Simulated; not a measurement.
# How the valence spectrum of SiC changes with photon energy

Moissanite 3C (SiC) in the cubic space group F4̄3m, with a = 4.358 Å. Calculated with the LDA functional (a plane-wave cutoff of 420 eV and 16 × 16 × 16 k-points); the density of states was taken on 22 × 22 × 22 k-points. Each shell's density of states is weighted with its atomic cross section and broadened (Gaussian of 0.1 eV, Lorentzian of 0.2 eV growing by 0.08 eV per eV of depth).

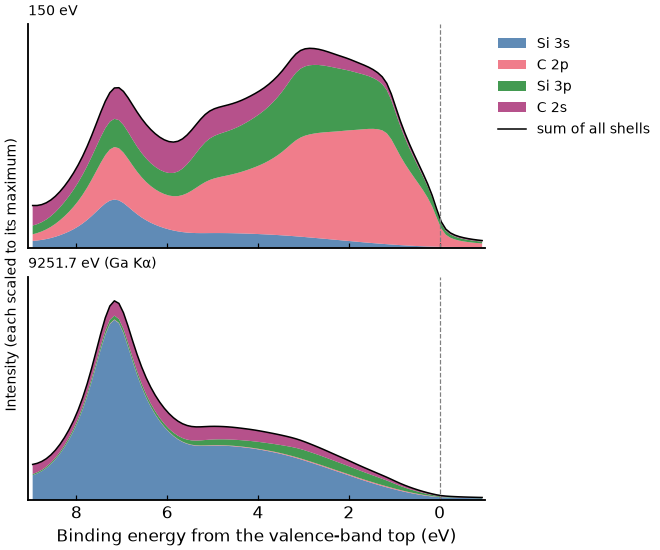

At 150 eV the plotted intensity is a mix of C 2p (47 %), Si 3p (28 %) and C 2s (15 %). At 9251.7 eV the plotted intensity is mainly Si 3s (79 %) with C 2s (13 %). The share of Si 3s grows the most on going to the higher photon energy. Between 150 and 9251.7 eV the cross section per electron falls by a factor of 3.6 × 10⁶ for C 2p and of 8500 for Si 3s. Another strong line lies outside the plot: a mix of C 2s and Si 3s at 11.2 eV.

Kohn–Sham levels stand in for ionisation energies here, which is an approximation.

Run time: 3.8 s on 4 threads of Arm Neoverse V1, shared host (SCF, bands and DOS, LDA, SiC, 2 atoms, k-mesh 16×16×16, cutoff 420 eV, dense mesh 22×22×22).
